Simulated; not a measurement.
# Charge state +1 of H_i (4-fold void) in MgH2 (P4_2/mnm)

Aim: the structure, spin and electronic states of H_i (4-fold void) in MgH2 (P4_2/mnm) with charge +1. The model is a cell of 72 host atoms with 1 H put in.

Program: an electronic-structure code. Level of theory: plane-wave PAW DFT, PBEsol; relaxation and single points of a defect supercell at fixed charge in a uniform background. Results are calculated unless marked as measured.

### Step 1. Set-up

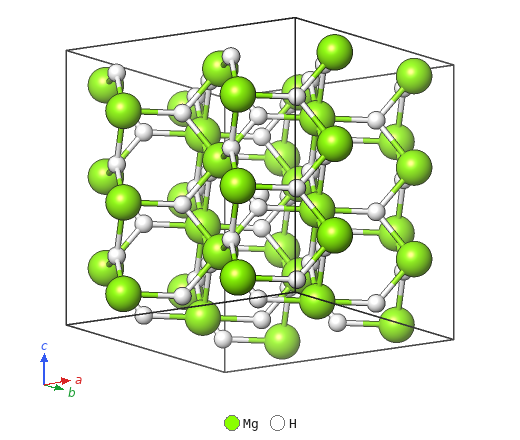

The starting structure, seen from a free direction (magnesium green, hydrogen white). Some periodic images of atoms are drawn too.

The cell holds 73 atoms: 24 Mg and 49 H. Its edges and angles: a = 8.954 Å, b = 8.954 Å, c = 9.023 Å, α = 90.0°, β = 90.0°, γ = 90.0°. It derives from MgH2 (space group P4_2/mnm). Nearest the centre at fractional (0.250, 0.000, 0.750): H73 at 0.00 Å, H33 at 1.79 Å, H36 at 1.79 Å, H16 at 1.79 Å, H17 at 1.79 Å, Mg31 at 2.36 Å, Mg14 at 2.36 Å, Mg50 at 2.36 Å. The cell carries charge +1.

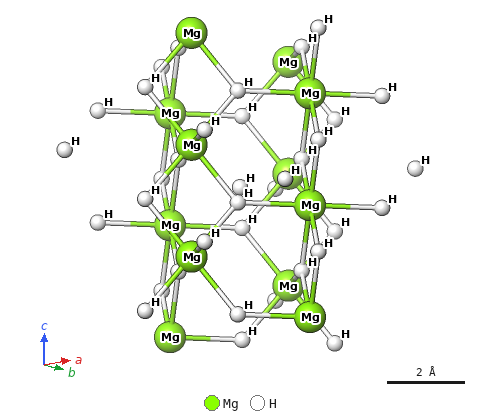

The atoms within 5 Å of the centre. Bonds to atoms that aren't drawn are left out.

Coordinates:

```xyz
73
Lattice="8.9544 0.0000 0.0000 0.0000 8.9544 0.0000 0.0000 0.0000 9.0232" Properties=species:S:1:pos:R:3 pbc="T T T"
Mg    2.2386    2.2386    1.5039
Mg    0.0000    0.0000    0.0000
H     3.1141    3.1141    0.0000
H     3.6017    0.8755    1.5039
H     1.3631    1.3631    0.0000
H     0.8755    3.6017    1.5039
Mg    2.2386    2.2386    4.5116
Mg    0.0000    0.0000    3.0077
H     3.1141    3.1141    3.0077
H     3.6017    0.8755    4.5116
H     1.3631    1.3631    3.0077
H     0.8755    3.6017    4.5116
Mg    2.2386    2.2386    7.5194
Mg    0.0000    0.0000    6.0155
H     3.1141    3.1141    6.0155
H     3.6017    0.8755    7.5194
H     1.3631    1.3631    6.0155
H     0.8755    3.6017    7.5194
Mg    2.2386    6.7158    1.5039
Mg    0.0000    4.4772    0.0000
H     3.1141    7.5913    0.0000
H     3.6017    5.3527    1.5039
H     1.3631    5.8403    0.0000
H     0.8755    8.0789    1.5039
Mg    2.2386    6.7158    4.5116
Mg    0.0000    4.4772    3.0077
H     3.1141    7.5913    3.0077
H     3.6017    5.3527    4.5116
H     1.3631    5.8403    3.0077
H     0.8755    8.0789    4.5116
Mg    2.2386    6.7158    7.5194
Mg    0.0000    4.4772    6.0155
H     3.1141    7.5913    6.0155
H     3.6017    5.3527    7.5194
H     1.3631    5.8403    6.0155
H     0.8755    8.0789    7.5194
Mg    6.7158    2.2386    1.5039
Mg    4.4772    0.0000    0.0000
H     7.5913    3.1141    0.0000
H     8.0789    0.8755    1.5039
H     5.8403    1.3631    0.0000
H     5.3527    3.6017    1.5039
Mg    6.7158    2.2386    4.5116
Mg    4.4772    0.0000    3.0077
H     7.5913    3.1141    3.0077
H     8.0789    0.8755    4.5116
H     5.8403    1.3631    3.0077
H     5.3527    3.6017    4.5116
Mg    6.7158    2.2386    7.5194
Mg    4.4772    0.0000    6.0155
H     7.5913    3.1141    6.0155
H     8.0789    0.8755    7.5194
H     5.8403    1.3631    6.0155
H     5.3527    3.6017    7.5194
Mg    6.7158    6.7158    1.5039
Mg    4.4772    4.4772    0.0000
H     7.5913    7.5913    0.0000
H     8.0789    5.3527    1.5039
H     5.8403    5.8403    0.0000
H     5.3527    8.0789    1.5039
Mg    6.7158    6.7158    4.5116
Mg    4.4772    4.4772    3.0077
H     7.5913    7.5913    3.0077
H     8.0789    5.3527    4.5116
H     5.8403    5.8403    3.0077
H     5.3527    8.0789    4.5116
Mg    6.7158    6.7158    7.5194
Mg    4.4772    4.4772    6.0155
H     7.5913    7.5913    6.0155
H     8.0789    5.3527    7.5194
H     5.8403    5.8403    6.0155
H     5.3527    8.0789    7.5194
H     2.2386    0.0000    6.7674
```

Screening for the image-charge correction: ε∞ = (4.16, 4.16, 4.21), ε0 = (11.89, 11.89, 8.50), from a response run on this crystal (DFPT, PBEsol) at that run's own cell.

The cell's shortest repeat is 9.0 Å.

### Step 2. Geometry, PBEsol

Random displacements of about 0.05 Å break the site symmetry at the start, so that the relaxation can reach a distorted minimum if there is one. Forces are taken at the zone centre alone. The cell holds 1 electron fewer than the neutral one, with a uniform background that keeps it neutral on the whole.

Contents of qp1.relax_smeared/input.yaml:

```yaml
crystal:
  lattice:
    - [4.47718515, 0.0, 0.0]
    - [0.0, 4.47718515, 0.0]
    - [0.0, 0.0, 3.0077407]
  atoms:
    - { symbol: Mg, position: [0.5, 0.5, 0.5] }
    - { symbol: Mg, position: [0.0, 0.0, 0.0] }
    - { symbol: H, position: [0.69554375, 0.69554375, 0.0] }
    - { symbol: H, position: [0.80445625, 0.19554375, 0.5] }
    - { symbol: H, position: [0.30445625, 0.30445625, 0.0] }
    - { symbol: H, position: [0.19554375, 0.80445625, 0.5] }
  supercell: [2, 2, 3]
  defects: [{ interstitial: { symbol: H, position: [0.25, 0.0, 0.75] } }]
total_charge: 1
basis:
  ecutwfc: 420
  xc_grid: 2
hamiltonian:
  xc: pbesol
kpoints:
  mp_grid: { grid: [1, 1, 1] }
scf:
  occupations: { method: fermi_dirac, width: 0.01 }
  max_iter: 80
output:
  forces: true
  charged_corrections: { epsilon: [4.16, 4.16, 4.21], static_epsilon: [11.89, 11.89, 8.5] }
relax:
  f_tol: 0.01
  max_steps: 80
  random_displacement: { amplitude: 0.05, seed: 7 }
checkpoint:
  write: "../qp1.relax_smeared.run"
  compress: false
  write_wavefunctions: true
  write_every: 100000
```

Run with:

```bash
$ dft run input.yaml --threads 4 --pin off --max-ram 7536MiB --backend cpu --events-out ev --progress --plain --runs-dir out
```

Numbers of over 12 decimals in the logs are rounded to 6 here.

What it wrote:

```text
[... repeated set-up lines and file paths are left out, and long positions are rounded to six places ...]
Engine: dft, x86_64-unknown-linux-gnu
Pseudopotentials: kind: paw
Pseudopotential: Mg, paw, valence charge 10, recommended cutoff 420 eV (normal), Mg.paw
Pseudopotential: H, paw, valence charge 1, recommended cutoff 420 eV (normal), H.paw
Functional definition: PBEsol
  exchange = pbesol_x
  correlation = pbesol_c
Crystal: 73 atoms, lattice volume = 723.489 Å³
Basis set: ecut = 420 eV, 14111 PW (Γ), exchange–correlation on 120×120×128 points (8 copies of the dense FFT grid, shifted against one another)
Bands: 217, of which v1, the nominal top of the filled ones, is band 144 counted from 1 (143 counted from 0)
Symmetry: 1 space group operations
k-points: 1
Non-local potential: Mg, projectors of the file, l = 0: 3, l = 1: 2, l = 2: 1
Non-local potential: H, projectors of the file, l = 0: 2, l = 1: 1
PAW form: soft (Blöchl's): semilocal exchange-correlation on the pseudo side does not see the compensation charge
PAW frozen core: Mg, regenerated for the run's functional, and the local potential with it (the file was generated under x = pbe(κ = 0.804, μ = 0.219515), c = pbe(β = 0.066725))
PAW one-centre angular grid: Mg, 110 points (default); XC on 64 Gauss nodes
PAW one-centre angular grid: H, 110 points (default); XC on 64 Gauss nodes
Initial density: superposition of atomic densities (neutral atoms scaled as one to the charged cell's electrons: chi_scale 0, normalization atom), corrected by the library's trained network
Initial wavefunctions: pseudopotential atomic-orbital guess
Functional: x = pbesol(κ = 0.804, μ = 0.123457), c = pbesol(β = 0.046)
SCF iter   1: F=—  HF=-46669.204398 eV  |F-HF|=—  |Δ(HF+E_count)|=         —  Δρ=1.23e-2  dr2=1.79e0  ethr=1.77e-3  ⟨swp⟩=6.0  Hψ=987  notcnv=0  defer=23
preconditioner: auto → Resta (q_TF=auto, 2.340 Å⁻¹)  ε∞=2.8  [insulator: Δε(μ)=2.416 eV  Ē_g=9.993 eV  σ=0.010 eV  W_gap=1.00  n_scr=170 (ndim 8)  ℏωp=13.5 eV  f_vac=0.000  D(μ)=0.00/eV (n_scr^D=0)  ε∞_Penn≈2.8]
SCF iter   2: F=—  HF=-46668.666802 eV  |F-HF|=—  |Δ(HF+E_count)|=   5.38e-1  Δρ=5.42e-3  dr2=3.07e-1  ethr=6.21e-4  ⟨swp⟩=2.0  Hψ=256  notcnv=0  defer=67
SCF iter   3: F=—  HF=-46668.545049 eV  |F-HF|=—  |Δ(HF+E_count)|=   1.22e-1  Δρ=1.19e-3  dr2=1.37e-2  ethr=1.07e-4  ⟨swp⟩=5.0  Hψ=212  notcnv=0  defer=67
SCF iter   4: F=—  HF=-46668.541581 eV  |F-HF|=—  |Δ(HF+E_count)|=   3.47e-3  Δρ=2.50e-4  dr2=3.81e-4  ethr=4.76e-6  ⟨swp⟩=2.0  Hψ=304  notcnv=0  defer=67
SCF iter   5: F=—  HF=-46668.542081 eV  |F-HF|=—  |Δ(HF+E_count)|=   5.00e-4  Δρ=5.94e-5  dr2=4.03e-5  ethr=1.32e-7  ⟨swp⟩=2.0  Hψ=197  notcnv=0  defer=67
SCF iter   6: F=-46668.542078 eV  HF=-46668.542078 eV  |F-HF|=6.08e-7  |Δ(HF+E_count)|=   3.90e-6  Δρ=1.37e-5  dr2=1.45e-6  ethr=8.68e-10  ⟨swp⟩=3.0  Hψ=671  notcnv=0
SCF 1 converged in 6 iterations: F = -46668.542078 eV  dr2 = 1.45e-6
  greatest PAW one-centre occupation: 1.000 electrons in one spin orbital (limit 2), on the Mg atom at site 12 (counted from 0), in its partial waves of l = 0
relax step   1: F+E_penalty+E_count = -46668.54207812 eV  Δ(F+E_penalty+E_count) = +0.000e0 eV  max|allowed force component| = 9.793e-1 eV/Å  Δτ_max = 0.0000 Å  (6 SCF iters, dr2 threshold 2.50e-6 eV, accepted)
[... the SCF cycles and remarks between the steps are left out from here to the last step ...]
relax step   2: F+E_penalty+E_count = -46669.61523754 eV  Δ(F+E_penalty+E_count) = -1.073e0 eV  max|allowed force component| = 6.590e-1 eV/Å  Δτ_max = 0.1950 Å  (5 SCF iters, dr2 threshold 5.99e-5 eV, accepted)
relax step   3: F+E_penalty+E_count = -46670.11330142 eV  Δ(F+E_penalty+E_count) = -4.981e-1 eV  max|allowed force component| = 1.018e0 eV/Å  Δτ_max = 0.1951 Å  (5 SCF iters, dr2 threshold 2.71e-5 eV, accepted)
relax step   4: F+E_penalty+E_count = -46670.45864952 eV  Δ(F+E_penalty+E_count) = -3.453e-1 eV  max|allowed force component| = 4.971e-1 eV/Å  Δτ_max = 0.1945 Å  (4 SCF iters, dr2 threshold 1.00e-4 eV, accepted)
relax step   5: F+E_penalty+E_count = -46670.64781470 eV  Δ(F+E_penalty+E_count) = -1.892e-1 eV  max|allowed force component| = 3.818e-1 eV/Å  Δτ_max = 0.1723 Å  (4 SCF iters, dr2 threshold 5.89e-5 eV, accepted)
relax step   6: F+E_penalty+E_count = -46670.77915880 eV  Δ(F+E_penalty+E_count) = -1.313e-1 eV  max|allowed force component| = 6.562e-1 eV/Å  Δτ_max = 0.1952 Å  (4 SCF iters, dr2 threshold 3.47e-5 eV, accepted)
relax step   7: F+E_penalty+E_count = -46670.91669144 eV  Δ(F+E_penalty+E_count) = -1.375e-1 eV  max|allowed force component| = 4.734e-1 eV/Å  Δτ_max = 0.2000 Å  (4 SCF iters, dr2 threshold 1.00e-4 eV, accepted)
relax step   8: F+E_penalty+E_count = -46670.88075261 eV  Δ(F+E_penalty+E_count) = +3.594e-2 eV  max|allowed force component| = 1.871e0 eV/Å  Δτ_max = 0.1570 Å  (4 SCF iters, dr2 threshold 1.00e-4 eV, rejected (line search))
relax step   9: F+E_penalty+E_count = -46670.97554470 eV  Δ(F+E_penalty+E_count) = -5.885e-2 eV  max|allowed force component| = 2.388e-1 eV/Å  Δτ_max = 0.0746 Å  (6 SCF iters, accepted)
relax step  10: F+E_penalty+E_count = -46671.00261779 eV  Δ(F+E_penalty+E_count) = -2.707e-2 eV  max|allowed force component| = 8.219e-2 eV/Å  Δτ_max = 0.0999 Å  (4 SCF iters, dr2 threshold 1.45e-5 eV, accepted)
relax step  11: F+E_penalty+E_count = -46671.02773983 eV  Δ(F+E_penalty+E_count) = -2.512e-2 eV  max|allowed force component| = 1.400e-1 eV/Å  Δτ_max = 0.1500 Å  (6 SCF iters, dr2 threshold 8.00e-7 eV, accepted)
relax step  12: F+E_penalty+E_count = -46671.05787161 eV  Δ(F+E_penalty+E_count) = -3.013e-2 eV  max|allowed force component| = 2.824e-1 eV/Å  Δτ_max = 0.2000 Å  (5 SCF iters, dr2 threshold 2.32e-6 eV, accepted)
relax step  13: F+E_penalty+E_count = -46671.06400970 eV  Δ(F+E_penalty+E_count) = -6.138e-3 eV  max|allowed force component| = 7.613e-1 eV/Å  Δτ_max = 0.1917 Å  (4 SCF iters, dr2 threshold 7.98e-5 eV, accepted)
relax step  14: F+E_penalty+E_count = -46671.09585355 eV  Δ(F+E_penalty+E_count) = -3.184e-2 eV  max|allowed force component| = 1.524e-1 eV/Å  Δτ_max = 0.1347 Å  (4 SCF iters, dr2 threshold 1.00e-4 eV, accepted)
relax step  15: F+E_penalty+E_count = -46671.09673124 eV  Δ(F+E_penalty+E_count) = -8.777e-4 eV  max|allowed force component| = 6.675e-2 eV/Å  Δτ_max = 0.0290 Å  (5 SCF iters, dr2 threshold 1.45e-6 eV, accepted)
relax step  16: F+E_penalty+E_count = -46671.09866838 eV  Δ(F+E_penalty+E_count) = -1.937e-3 eV  max|allowed force component| = 2.291e-2 eV/Å  Δτ_max = 0.0173 Å  (5 SCF iters, dr2 threshold 2.78e-7 eV, accepted)
SCF iter   1: F=—  HF=-46671.098587 eV  |F-HF|=—  |Δ(HF+E_count)|=         —  Δρ=2.22e-4  dr2=2.82e-4  ethr=5.80e-7  ⟨swp⟩=5.0  Hψ=509  notcnv=0  defer=14
SCF iter   2: F=—  HF=-46671.098522 eV  |F-HF|=—  |Δ(HF+E_count)|=   6.50e-5  Δρ=1.11e-4  dr2=6.45e-5  ethr=9.78e-8  ⟨swp⟩=2.0  Hψ=251  notcnv=0  defer=14
SCF iter   3: F=—  HF=-46671.098782 eV  |F-HF|=—  |Δ(HF+E_count)|=   2.60e-4  Δρ=8.60e-6  dr2=5.96e-7  ethr=2.24e-8  ⟨swp⟩=2.0  Hψ=196  notcnv=0  defer=14
SCF iter   4: F=-46671.098782 eV  HF=-46671.098782 eV  |F-HF|=5.63e-9  |Δ(HF+E_count)|=   1.42e-8  Δρ=1.50e-6  dr2=1.80e-8  ethr=3.47e-11  ⟨swp⟩=4.0  Hψ=557  notcnv=0
SCF 17 converged in 4 iterations: F = -46671.098782 eV  dr2 = 1.80e-8
relax step  17: F+E_penalty+E_count = -46671.09878213 eV  Δ(F+E_penalty+E_count) = -1.138e-4 eV  max|allowed force component| = 1.616e-3 eV/Å  Δτ_max = 0.0059 Å  (4 SCF iters, accepted)
NSCF: frozen V_eff on 1 k-points
the band table was solved once a step of the walk had ended and its energy, with any forces and stress, was formed, with the checks that follow a solve (928 applications of the Hamiltonian). They found nothing against the state; [...]
SCF converged after 4 iterations
Free energy (F): -46671.098782 eV
Harris-Foulkes:  -46671.098782 eV  (|F-HF|=5.63e-9)
Internal energy: -46671.098782 eV  (E = F + TS)
E sigma→0 (E₀):  -46671.098782 eV
Fermi energy:    3.921244 eV
--- Per-component energies (eV) ---
  E_band       = -8940.922130
  E_kinetic    = 2494.650109
  E_local      = -41244.438607  (includes V_loc(G=0)·N_el)
  E_nonlocal   = 2366.526007
  E_hartree    = 14782.783345
  E_xc         = -1124.065277
  E_vxc        = -1460.866202  (∫ρ·V_xc dr)
  E_paw        = -6767.473353  (= ΣΔE_a)
  E_vpaw       = -662.298395  (= ΣTr[D̂ρ^β])
  E_aug_tail   = -0.061789  (compensation charges beyond the density's cutoff)
  E_ewald      = -17180.431913
  E_core_change = 1.412694  (= ΣΔE_core)
  E_smearing   = -0.000000  (= −TS)
  E_closure    = -0.000000  (closes the sum)
  E_deformation_potential = 10.183689  (in the stress; not in F)
  Σ components = -46671.098782   (vs F -46671.098782, Δ=0.00e0)
--- Forces (eV/Å), atoms counted from 1 ---
  atom   1  Mg    -0.00053079     0.00039994    -0.00012234
  atom   2  Mg     0.00049017     0.00048530     0.00016770
  [... 10 atoms left out ...]
  atom  13  Mg    -0.00161674     0.00124986    -0.00024168
  atom  14  Mg     0.00045073     0.00044472    -0.00024737
  [... 1 atom left out ...]
  atom  16  H      0.00149981     0.00148213    -0.00006614
  atom  17  H     -0.00028337    -0.00005580     0.00003614
  [... 3 atoms left out ...]
  atom  21  H      0.00025627     0.00030261    -0.00052927
  [... 9 atoms left out ...]
  atom  31  Mg    -0.00022059    -0.00049572    -0.00014373
  [... 1 atom left out ...]
  atom  33  H      0.00059003     0.00028331     0.00042824
  [... 2 atoms left out ...]
  atom  36  H     -0.00070063     0.00008161     0.00007704
  [... 13 atoms left out ...]
  atom  50  Mg     0.00006355    -0.00011464    -0.00064537
  [... 22 atoms left out ...]
  atom  73  H     -0.00070424    -0.00092193     0.00013898
  max |Σ_I F_I| component: 7.45e-5 eV/Å
--- Charged-cell corrections in eV (Makov–Payne, q = +1.000 e, ε = [11.890, 11.890, 8.500]) ---
  F (periodic)     = -46671.098782  (uncorrected; the corrections below are reported, never added to it)
  E_corr1          = +0.211756  (monopole, q²α_M/2ε̄L, of the cell on which ε is isotropic)
  F Makov-Payne    = -46670.887026  (F + E_corr1; no measured alignment; for a localised charge, not one spread in a band: unchecked)
  no potential alignment in this run, which stands beside a crystal: run the host's input off dft write-host-input, and read the two finished runs by dft place-levels (neither reads a slab, a wire or a sheet, whose cell leaves a vacuum)
--- Band table (eV) ---
  k-point 0: bands = ["-71.5283", "-71.5280", "-71.4554", "-71.2490", [... 209 left out ...] "13.7539", "13.7692", "13.8089", "13.9956"]
--- Relaxed structure (17 steps of the walk, 16 accepted, 0 SCFs on fresh bases) ---
  F+E_penalty+E_count = -46671.09878213 eV   max|allowed force component| = 1.616e-3 eV/Å
  atoms:
    - { symbol: Mg, position: [0.251597, 0.244945, 0.163597] }
    - { symbol: Mg, position: [-0.002308, -0.001414, -0.001212] }
    [... 10 atoms left out ...]
    - { symbol: Mg, position: [0.221334, 0.275263, 0.832254] }
    - { symbol: Mg, position: [-0.002310, -0.001414, 0.665711] }
    [... 1 atom left out ...]
    - { symbol: H, position: [0.425505, 0.132660, 0.832251] }
    - { symbol: H, position: [0.154977, 0.149068, 0.672662] }
    [... 3 atoms left out ...]
    - { symbol: H, position: [0.347205, 0.852448, -0.004658] }
    [... 9 atoms left out ...]
    - { symbol: Mg, position: [0.245847, 0.746690, 0.832254] }
    [... 1 atom left out ...]
    - { symbol: H, position: [0.347188, 0.852474, 0.669170] }
    [... 2 atoms left out ...]
    - { symbol: H, position: [0.094479, 0.900293, 0.832249] }
    [... 13 atoms left out ...]
    - { symbol: Mg, position: [0.521341, -0.024797, 0.649218] }
    [... 22 atoms left out ...]
    - { symbol: H, position: [0.363526, 0.070697, 0.832222] }
```

Elapsed: 20 s, on 4 threads of Intel Xeon 6975P-C (Granite Rapids), shared host; peak memory 0.94 GiB.

Relaxation path:

| step | energy less that of the first step (eV) | largest force component (eV/Å) |
| --- | --- | --- |
| 1 | 0.0000 | 0.9793 |
| 2 | -1.0732 | 0.6590 |
| 3 | -1.5712 | 1.0184 |
| 4 | -1.9166 | 0.4971 |
| 5 | -2.1057 | 0.3818 |
| 6 | -2.2371 | 0.6562 |
| 7 | -2.3746 | 0.4734 |
| 8 | -2.3387 | 1.8707 |
| 9 | -2.4335 | 0.2388 |
| 10 | -2.4605 | 0.0822 |
| 11 | -2.4857 | 0.1400 |
| 12 | -2.5158 | 0.2824 |
| 13 | -2.5219 | 0.7613 |
| 14 | -2.5538 | 0.1524 |
| 15 | -2.5547 | 0.0668 |
| 16 | -2.5566 | 0.0229 |
| 17 | -2.5567 | 0.0016 |

Relaxation step 8 was tried and not accepted.

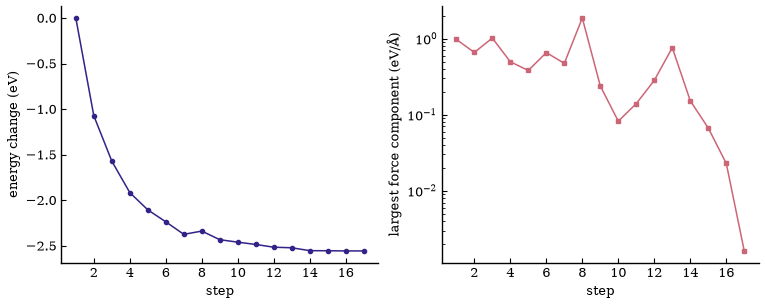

Energy and largest force along the relaxation.

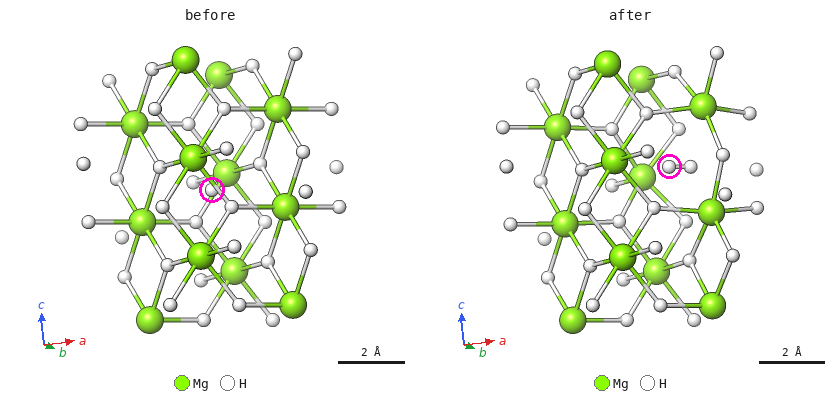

Before and after: the atoms that start within 5 Å of the centre. H73, which moves most, is ringed if it is among them. Bonds to atoms that aren't drawn are left out.

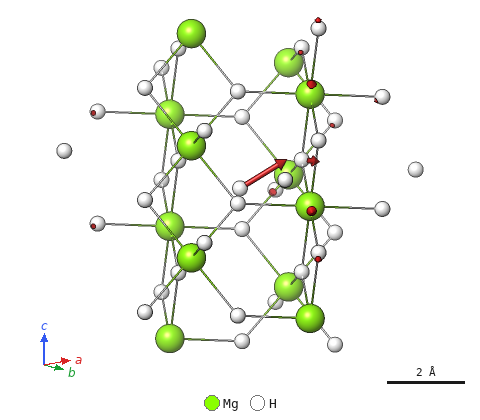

Displacements in the relaxation from the typed sites near the centre, scaled, the mean shift taken out; the longest in the cell stands for 1.41 Å. Bonds to atoms that aren't drawn are left out.

The atoms that moved most (Å, from the sites as typed, ahead of the random displacement, the mean shift of all atoms taken out):

| atom | dx | dy | dz | length |
| --- | --- | --- | --- | --- |
| H73 | 1.014 | 0.636 | 0.741 | 1.408 |
| H16 | 0.206 | 0.315 | -0.010 | 0.377 |
| Mg13 | -0.259 | 0.229 | -0.010 | 0.346 |
| Mg50 | 0.189 | -0.219 | -0.158 | 0.330 |
| Mg38 | 0.189 | -0.219 | 0.137 | 0.320 |
| H18 | -0.157 | 0.128 | -0.010 | 0.203 |
| H66 | 0.041 | -0.072 | -0.160 | 0.180 |
| H60 | 0.042 | -0.072 | 0.139 | 0.162 |

The largest force component ends at 0.0016 eV/Å, within the tolerance of 0.01 eV/Å. The energy fell by 2.56 eV, counted from the randomly displaced start.

Neighbours of H73 at the end:

| atom | distance (Å) |
| --- | --- |
| H16 | 0.785 |
| Mg13 | 2.231 |
| Mg50 | 2.336 |
| Mg38 | 2.336 |
| H33 | 2.450 |
| H21 | 2.451 |
| H17 | 2.460 |
| H5 | 2.460 |

Among the atoms that came to bonding distance: H16–H73 0.78 Å (from 1.79).

(Continued in part 2 of 2.)

[Logs are printed without paths, hosts, clocks, repeated set-up lines and the standing remarks that a program may print on its own settings, such as how far it seeks lower states.]

[Hosts, paths, dates, database ids (printed as entryN), source tags and the programs' standing remarks are cut or masked in the printed files.]

[A defect's name tells the site on which it was built; relaxed atoms can leave that site.]

[For some hosts the program warned that the k-mesh of the response run may be too coarse for force constants and the static dielectric constant; such warnings are not shown here.]
